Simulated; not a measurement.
# MgH₃− (singlet): correlated methods under varied settings at scale of all distances = 1.122

What do other methods and options give for MgH₃− (singlet) at this geometry, and how long do they take?

The runs use an electronic-structure code, Gaussian basis; the settings change from run to run.

18 further runs of the same task are left out: 8 for a known fault of the program, 9 that didn't finish, 1 set aside as unsound or not needed. Runs told in other sessions of the task aren't counted.

## (1) What is computed

The geometry derives from a PBE0/def2-TZVPD stationary point (not a proven minimum). All distances are scaled together.

4 atoms, charge -1, spin multiplicity 1.

Atoms are counted from 1 here; the program's logs count them from 0.

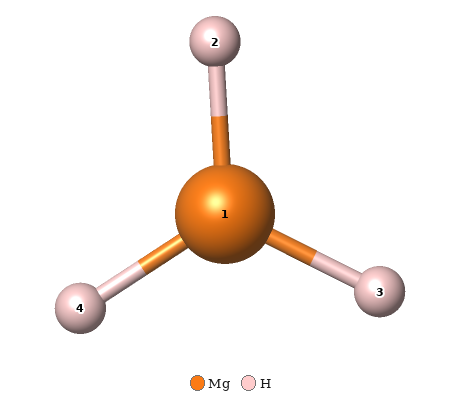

The structure; magnesium orange, hydrogen pink; atoms are numbered from 1 in the order of the file.

## (2) HF/pcseg-2

in.yaml reads:

```yaml
crystal:
  periodic: [false, false, false]
  atoms:
    - {symbol: Mg, position_ang: [0.000000, 0.000000, 0.000000]}
    - {symbol: H, position_ang: [2.030029, 0.016012, 0.007069]}
    - {symbol: H, position_ang: [-1.028875, 1.750061, -0.005386]}
    - {symbol: H, position_ang: [-1.001154, -1.766073, -0.001683]}
basis:
  gaussian: {orbitals: pcseg-2}
total_charge: -1
magnetization: {spin_polarized: false}
hamiltonian: {xc: hf}
output: {orbitals: {seedname: orbitals}}
```

Started as:

```sh
> dft run in.yaml --threads 1 --pin off --events-out ev --progress --plain --max-ram 2393MiB
```

The program printed:

```text
Functional definition: HF
  name "HF"
  cite "Fock, Z. Phys. 61, 126 (1930) doi:10.1007/BF01340294"
  parent pbe
  exchange = exact_x
  correlation = 0
397 factors; their error is unknown
mean field evaluation 1: about -5476.6915 eV, gradient 8.7e0 eV
mean field evaluation 2: about -5477.2377 eV, gradient 2.5e0 eV
mean field evaluation 4: about -5477.2940 eV, gradient 4.3e-2 eV
mean field evaluation 8: about -5476.9178 eV, gradient 8.7e0 eV
mean field -5477.52013016 eV, -201.2951519870 hartree, gradient 3.9e-6 eV, S^2 0.000000; 0 other end points of the search recorded, 0 dependent functions left out
reference -5477.52013016 eV, -201.2951519870 hartree; 8, 8 occupied and 53, 53 virtual orbitals, 397 factors
Total energy: -5477.52013016 eV, -201.2951519870 hartree
```

Run time: 0.12 s. Hardware: 1 thread of Arm Neoverse V1, shared host.

## (3) MRCISD+Q(relaxed)(2,4)/STO-3G

in.yaml, as its differences from that of step 2:

```diff
@@ -8,6 +8,4 @@
 basis:
-  gaussian: {orbitals: pcseg-2}
+  gaussian: {orbitals: STO-3G}
 total_charge: -1
-magnetization: {spin_polarized: false}
-hamiltonian: {xc: hf}
-output: {orbitals: {seedname: orbitals}}
+correlation: {method: fic_mrcisd_q_relaxed, electrons: valence, active_space: {window: {electrons: 2, orbitals: 4}}}
```

Same command.

The program printed (excerpt; [...] marks lines left out):

```text
Functional definition: HF
  name "HF"
  cite "Fock, Z. Phys. 61, 126 (1930) doi:10.1007/BF01340294"
  parent pbe
[...]
118 factors; integrals over basis functions are off by at most 1.4e-4 eV
[...]
mean field -5400.63356447 eV, -198.4696228135 hartree, gradient 3.4e-6 eV, S^2 0.000000; 0 other end points of the search recorded, 0 dependent functions left out
reference -5400.63356447 eV, -198.4696228135 hartree; 8, 8 occupied and 4, 4 virtual orbitals, 118 factors
state -5401.07820890 eV, -198.4859631949 hartree
contracted CI cycle   1: correlation 0.00000000 eV, 0.0000000000 hartree, residual 9.81e0 eV
contracted CI cycle   2: correlation -1.20262165 eV, -0.0441955305 hartree, residual 2.63e0 eV
contracted CI cycle   3: correlation -1.33327714 eV, -0.0489970311 hartree, residual 7.73e-1 eV
contracted CI cycle   4: correlation -1.34768675 eV, -0.0495265747 hartree, residual 1.61e-1 eV
contracted CI cycle   5: correlation -1.34856911 eV, -0.0495590007 hartree, residual 6.35e-2 eV
contracted CI cycle   6: correlation -1.34865808 eV, -0.0495622702 hartree, residual 2.30e-2 eV
contracted CI cycle   7: correlation -1.34867393 eV, -0.0495628527 hartree, residual 1.30e-2 eV
contracted CI cycle   8: correlation -1.34867782 eV, -0.0495629958 hartree, residual 4.26e-3 eV
contracted CI cycle   9: correlation -1.34867817 eV, -0.0495630087 hartree, residual 1.02e-3 eV
state -5401.07820890 eV, -198.4859631949 hartree; corrected -5402.47953362 eV, -198.5374609283 hartree
WARN: 2 active orbitals are nearly empty or full. The corrections depend on them more than the energy does, and are more stable in an active space without them
Total energy: -5402.47953362 eV, -198.5374609283 hartree
```

Wall time 0.42 s (1 thread of Arm Neoverse V1, shared host).

From the report: 6 determinants; active occupations 1.97, 0.03, 0.00, 0.00. The report marks this result as in doubt.

## (4) CCSD on RHF/6-31++G**

in.yaml, as its differences from that of step 3:

```diff
@@ -8,4 +8,6 @@
 basis:
-  gaussian: {orbitals: STO-3G}
+  gaussian: {orbitals: "6-31++G**"}
 total_charge: -1
-correlation: {method: fic_mrcisd_q_relaxed, electrons: valence, active_space: {window: {electrons: 2, orbitals: 4}}}
+magnetization: {spin_polarized: false}
+correlation: {method: ccsd, electrons: valence}
+scf: {lower_state_search: off}
```

The command is unchanged.

The program printed (excerpt; [...] marks lines left out):

```text
Functional definition: HF
  name "HF"
  cite "Fock, Z. Phys. 61, 126 (1930) doi:10.1007/BF01340294"
  parent pbe
[...]
341 factors; integrals over basis functions are off by at most 8.8e-4 eV
[...]
mean field -5477.24390125 eV, -201.2850007618 hartree, gradient 3.3e-6 eV, S^2 0.000000; 0 other end points of the search recorded, 0 dependent functions left out
1 core orbitals not correlated: weight in the atoms' cores, before any rotation towards them, 1.000 or more for the frozen orbitals, at most 0.000 for the correlated occupied ones
reference -5477.24390125 eV, -201.2850007618 hartree; 7, 7 occupied and 33, 33 virtual orbitals, 341 factors
second order -1.87819880 eV of doubles, -0.00000000 eV of singles
cycle   1  -2.23430105 eV  change   -3.6e-1 eV  update   5.7e-2
[...]
cycle   9  -2.43283459 eV  change    7.0e-7 eV  update   8.1e-6
Total energy: -5479.67673584 eV, -201.3744057840 hartree
Checks for a lower state left out: stability, starts, cluster_reference, orbital_swaps, neighbouring_geometries, increment
```

It took 0.3 s on 1 thread of Arm Neoverse V1, shared host.

From the report: correlation -2.4328 eV; T1 0.010; largest double amplitude 0.04.

## (5) CCSD on RHF/def2-SVP

in.yaml, as its differences from that of step 4:

```diff
@@ -8,6 +8,7 @@
 basis:
-  gaussian: {orbitals: "6-31++G**"}
+  gaussian: {orbitals: def2-SVP, point_charges: [{charge: 0.50, position_ang: [6.893, -0.440, 0.879]}]}
 total_charge: -1
 magnetization: {spin_polarized: false}
-correlation: {method: ccsd, electrons: valence}
-scf: {lower_state_search: off}
+correlation: {method: ccsd, electrons: outside_noble_gas}
+scf: {omitted_lower_state_checks: [cluster_reference]}
+output: {forces: true}
```

The command is unchanged.

The program printed (excerpt; [...] marks lines left out):

```text
Functional definition: HF
  name "HF"
  cite "Fock, Z. Phys. 61, 126 (1930) doi:10.1007/BF01340294"
  parent pbe
[...]
297 factors; integrals over basis functions are off by at most 5.2e-4 eV
[...]
mean field -5476.59024685 eV, -201.2609794054 hartree, gradient 3.3e-6 eV, S^2 0.000000; 0 other end points of the search recorded, 0 dependent functions left out
5 core orbitals not correlated: weight in the atoms' cores, before any rotation towards them, 1.000 or more for the frozen orbitals, at most 0.000 for the correlated occupied ones
reference -5476.59024685 eV, -201.2609794054 hartree; 3, 3 occupied and 25, 25 virtual orbitals, 297 factors
second order -1.79363957 eV of doubles, -0.00000000 eV of singles
cycle   1  -2.20968028 eV  change   -4.2e-1 eV  update   5.7e-2
[...]
cycle  10  -2.41319344 eV  change   -1.1e-6 eV  update   1.2e-6
[...]
Total energy: -5479.00344029 eV, -201.3496626286 hartree
Atom 0 at     0.000000     0.000000     0.000000 Å, force    -0.123452     0.004358    -0.005665 eV/Å
Atom 1 at     2.030029     0.016012     0.007069 Å, force    -0.902424    -0.019592     0.021033 eV/Å
Atom 2 at    -1.028875     1.750061    -0.005386 Å, force     0.609119    -0.943561     0.007319 eV/Å
Atom 3 at    -1.001154    -1.766073    -0.001683 Å, force     0.595750     0.945236     0.005926 eV/Å
Dipole moment:    -0.087084     0.004599    -0.009340 e Å
Checks for a lower state left out: cluster_reference
```

Run time: 0.3 s. Hardware: 1 thread of Arm Neoverse V1, shared host.

From the report: correlation -2.4132 eV; T1 0.014; largest double amplitude 0.04.

## (6) CASSCF(6,5)/cc-pVDZ

in.yaml reads:

```yaml
crystal:
  periodic: [false, false, false]
  atoms:
    - {symbol: Mg, position_ang: [0.000000, 0.000000, 0.000000]}
    - {symbol: H, position_ang: [2.030029, 0.016012, 0.007069]}
    - {symbol: H, position_ang: [-1.028875, 1.750061, -0.005386]}
    - {symbol: H, position_ang: [-1.001154, -1.766073, -0.001683]}
basis:
  gaussian: {orbitals: cc-pVDZ}
total_charge: -1
correlation: {active_space: {window: {electrons: 6, orbitals: 5}}}
output: {forces: true}
```

The command is unchanged.

The program printed (excerpt; [...] marks lines left out):

```text
Functional definition: HF
  name "HF"
  cite "Fock, Z. Phys. 61, 126 (1930) doi:10.1007/BF01340294"
  parent pbe
[...]
290 factors; integrals over basis functions are off by at most 1.7e-3 eV
[...]
mean field -5477.41858231 eV, -201.2914201722 hartree, gradient 2.2e-6 eV, S^2 0.000000; 0 other end points of the search recorded, 0 dependent functions left out
reference -5477.41858231 eV, -201.2914201722 hartree; 8, 8 occupied and 25, 25 virtual orbitals, 290 factors
state -5478.28039408 eV, -201.3230911707 hartree
[...]
Total energy: -5478.28039408 eV, -201.3230911707 hartree
Atom 0 at     0.000000     0.000000     0.000000 Å, force     0.176318     0.001391     0.000614 eV/Å
Atom 1 at     2.030029     0.016012     0.007069 Å, force    -1.005317    -0.007930    -0.003501 eV/Å
Atom 2 at    -1.028875     1.750061    -0.005386 Å, force     0.419989    -0.693040     0.002177 eV/Å
Atom 3 at    -1.001154    -1.766073    -0.001683 Å, force     0.409010     0.699579     0.000710 eV/Å
Dipole moment:    -0.064307    -0.000507    -0.000224 e Å
```

Wall time 0.39 s (1 thread of Arm Neoverse V1, shared host).

From the report: 100 determinants; active occupations 2.00, 1.97, 1.96, 0.04, 0.03.

## (7) CCSD on UHF/aug-cc-pVDZ

in.yaml, as its differences from that of step 6:

```diff
@@ -8,5 +8,6 @@
 basis:
-  gaussian: {orbitals: cc-pVDZ}
+  gaussian: {orbitals: aug-cc-pVDZ}
 total_charge: -1
-correlation: {active_space: {window: {electrons: 6, orbitals: 5}}}
+magnetization: {spin_polarized: true, initial_magnetization: 0}
+correlation: {method: ccsd, electrons: valence}
 output: {forces: true}
```

Same command.

The program printed (excerpt; [...] marks lines left out):

```text
Functional definition: HF
  name "HF"
  cite "Fock, Z. Phys. 61, 126 (1930) doi:10.1007/BF01340294"
  parent pbe
[...]
512 factors; integrals over basis functions are off by at most 6.2e-4 eV
[...]
mean field -5477.56902071 eV, -201.2969486813 hartree, gradient 1.3e-6 eV, S^2 0.000000; 0 other end points of the search recorded, 0 dependent functions left out
1 core orbitals not correlated: weight in the atoms' cores, before any rotation towards them, 1.000 or more for the frozen orbitals, at most 0.000 for the correlated occupied ones
reference -5477.56902071 eV, -201.2969486813 hartree; 7, 7 occupied and 46, 46 virtual orbitals, 512 factors
second order -2.25642461 eV of doubles, -0.00000000 eV of singles
cycle   1  -2.76763102 eV  change   -5.1e-1 eV  update   6.4e-2
[...]
cycle  11  -3.00747474 eV  change    4.4e-8 eV  update   1.0e-6
[...]
Total energy: -5480.57649545 eV, -201.4074713395 hartree
Atom 0 at     0.000000     0.000000     0.000000 Å, force    -0.000000    -0.000000    -0.000000 eV/Å
Atom 1 at     2.030029     0.016012     0.007069 Å, force    -0.981556    -0.007742    -0.003418 eV/Å
Atom 2 at    -1.028875     1.750061    -0.005386 Å, force     0.497480    -0.846188     0.002604 eV/Å
Atom 3 at    -1.001154    -1.766073    -0.001683 Å, force     0.484076     0.853930     0.000814 eV/Å
Dipole moment:     0.000000     0.000000     0.000000 e Å
```

Run time: 5.5 s. Hardware: 1 thread of Arm Neoverse V1, shared host.

From the report: ⟨S²⟩ of the determinant 0.000 (pure singlet: 0.00); correlation -3.0075 eV; T1 0.007; largest double amplitude 0.03.

## (8) FCI/STO-3G

in.yaml, as its differences from that of step 7:

```diff
@@ -8,6 +8,4 @@
 basis:
-  gaussian: {orbitals: aug-cc-pVDZ}
+  gaussian: {orbitals: STO-3G}
 total_charge: -1
-magnetization: {spin_polarized: true, initial_magnetization: 0}
-correlation: {method: ccsd, electrons: valence}
-output: {forces: true}
+correlation: {method: fci, electrons: valence}
```

The command is unchanged.

The program printed:

```text
Functional definition: HF
  name "HF"
  cite "Fock, Z. Phys. 61, 126 (1930) doi:10.1007/BF01340294"
  parent pbe
  exchange = exact_x
  correlation = 0
180 factors; integrals over basis functions are off by at most 2.5e-8 eV
mean field evaluation 1: about -5399.1629 eV, gradient 1.7e1 eV
mean field evaluation 2: about -5399.1736 eV, gradient 1.7e1 eV
mean field evaluation 4: about -5400.6256 eV, gradient 1.1e0 eV
mean field evaluation 8: about -5400.6336 eV, gradient 3.8e-4 eV
mean field -5400.63362625 eV, -198.4696250838 hartree, gradient 3.4e-6 eV, S^2 0.000000; 0 other end points of the search recorded, 0 dependent functions left out
1 core orbitals not correlated: weight in the atoms' cores, before any rotation towards them, 1.000 or more for the frozen orbitals, at most 0.000 for the correlated occupied ones
reference -5400.63362625 eV, -198.4696250838 hartree; 7, 7 occupied and 4, 4 virtual orbitals, 180 factors
state -5402.48876474 eV, -198.5378001659 hartree
Total energy: -5402.48876474 eV, -198.5378001659 hartree
```

Run time: 0.63 s. Hardware: 1 thread of Arm Neoverse V1, shared host.

From the report: 27,380 determinants, symmetry A1.

## (9) MP2 on UHF/STO-3G

in.yaml, as its differences from that of step 8:

```diff
@@ -10,2 +10,4 @@
 total_charge: -1
-correlation: {method: fci, electrons: valence}
+magnetization: {spin_polarized: true, initial_magnetization: 0}
+correlation: {method: mp2, electrons: outside_noble_gas}
+scf: {lower_state_search: off}
```

Launched as before.

The program printed (excerpt; [...] marks lines left out):

```text
Functional definition: HF
  name "HF"
  cite "Fock, Z. Phys. 61, 126 (1930) doi:10.1007/BF01340294"
  parent pbe
[...]
118 factors; integrals over basis functions are off by at most 1.4e-4 eV
[...]
mean field -5400.63356447 eV, -198.4696228135 hartree, gradient 2.5e-6 eV, S^2 0.000000; 0 other end points of the search recorded, 0 dependent functions left out
5 core orbitals not correlated: weight in the atoms' cores, before any rotation towards them, 1.000 or more for the frozen orbitals, at most 0.000 for the correlated occupied ones
reference -5400.63356447 eV, -198.4696228135 hartree; 3, 3 occupied and 4, 4 virtual orbitals, 118 factors
second order -0.93424593 eV of doubles, -0.00000000 eV of singles
Total energy: -5401.56781041 eV, -198.5039557184 hartree
Checks for a lower state left out: stability, starts, cluster_reference, orbital_swaps, neighbouring_geometries, increment
```

Wall time 0.06 s (1 thread of Arm Neoverse V1, shared host).

From the report: ⟨S²⟩ of the determinant 0.000 (pure singlet: 0.00).

## (10) CCSD on RHF/aug-cc-pVDZ

in.yaml reads:

```yaml
crystal:
  periodic: [false, false, false]
  atoms:
    - {symbol: Mg, position_ang: [0.000000, 0.000000, 0.000000]}
    - {symbol: H, position_ang: [2.030029, 0.016012, 0.007069]}
    - {symbol: H, position_ang: [-1.028875, 1.750061, -0.005386]}
    - {symbol: H, position_ang: [-1.001154, -1.766073, -0.001683]}
basis:
  gaussian: {orbitals: aug-cc-pVDZ}
total_charge: -1
magnetization: {spin_polarized: false}
correlation: {method: ccsd, electrons: valence}
accuracy: high
scf: {lower_state_search: light}
output: {forces: true}
```

Launched as before.

The program printed (excerpt; [...] marks lines left out):

```text
Functional definition: HF
  name "HF"
  cite "Fock, Z. Phys. 61, 126 (1930) doi:10.1007/BF01340294"
  parent pbe
[...]
1073 factors; integrals over basis functions are off by at most 3.1e-9 eV
[...]
mean field -5477.56903865 eV, -201.2969493407 hartree, gradient 2.4e-8 eV, S^2 0.000000; 0 other end points of the search recorded, 0 dependent functions left out
1 core orbitals not correlated: weight in the atoms' cores, before any rotation towards them, 1.000 or more for the frozen orbitals, at most 0.000 for the correlated occupied ones
reference -5477.56903865 eV, -201.2969493407 hartree; 7, 7 occupied and 46, 46 virtual orbitals, 1073 factors
second order -2.25643693 eV of doubles, -0.00000000 eV of singles
cycle   1  -2.76762500 eV  change   -5.1e-1 eV  update   6.4e-2
[...]
cycle  21  -3.00747218 eV  change  -7.7e-11 eV  update  6.9e-10
[...]
Total energy: -5480.57651083 eV, -201.4074719049 hartree
Atom 0 at     0.000000     0.000000     0.000000 Å, force    -0.000000    -0.000000    -0.000000 eV/Å
Atom 1 at     2.030029     0.016012     0.007069 Å, force    -0.981574    -0.007742    -0.003418 eV/Å
Atom 2 at    -1.028875     1.750061    -0.005386 Å, force     0.497489    -0.846203     0.002604 eV/Å
Atom 3 at    -1.001154    -1.766073    -0.001683 Å, force     0.484085     0.853945     0.000814 eV/Å
Dipole moment:     0.000000     0.000000     0.000000 e Å
```

Wall time 6 s (1 thread of Arm Neoverse V1, shared host).

From the report: correlation -3.0075 eV; T1 0.007; largest double amplitude 0.03.

## (11) The runs in one table

 † marks a result that the program doubts.

| level | correlated | functions | energy (eV) | time |
| --- | --- | --- | --- | --- |
| HF/pcseg-2 |  | 61 | -5477.5201 | 0.12 s |
| MRCISD+Q(relaxed)(2,4)/STO-3G † | valence | 12 | -5402.4795 | 0.42 s |
| CCSD on RHF/6-31++G** | valence | 41 | -5479.6767 | 0.3 s |
| CCSD on RHF/def2-SVP (beside a point charge) | outside noble gas | 33 | -5479.0034 | 0.3 s |
| CASSCF(6,5)/cc-pVDZ |  | 33 | -5478.2804 | 0.39 s |
| CCSD on UHF/aug-cc-pVDZ | valence | 54 | -5480.5765 | 5.5 s |
| FCI/STO-3G | valence | 12 | -5402.4888 | 0.63 s |
| MP2 on UHF/STO-3G | outside noble gas | 12 | -5401.5678 | 0.06 s |
| CCSD on RHF/aug-cc-pVDZ | valence | 54 | -5480.5765 | 6 s |

## (12) Results

| quantity | value |
| --- | --- |
| runs | 9 |
| quickest | MP2 on UHF/STO-3G, 0.06 s |
| slowest | CCSD on RHF/aug-cc-pVDZ, 6 s |

**Reading.** Total energies in different bases, with other cores or another treatment of relativity can't be set against each other. CCSD on RHF/aug-cc-pVDZ took 101 times as long as MP2 on UHF/STO-3G; the jobs differ in more than the method.
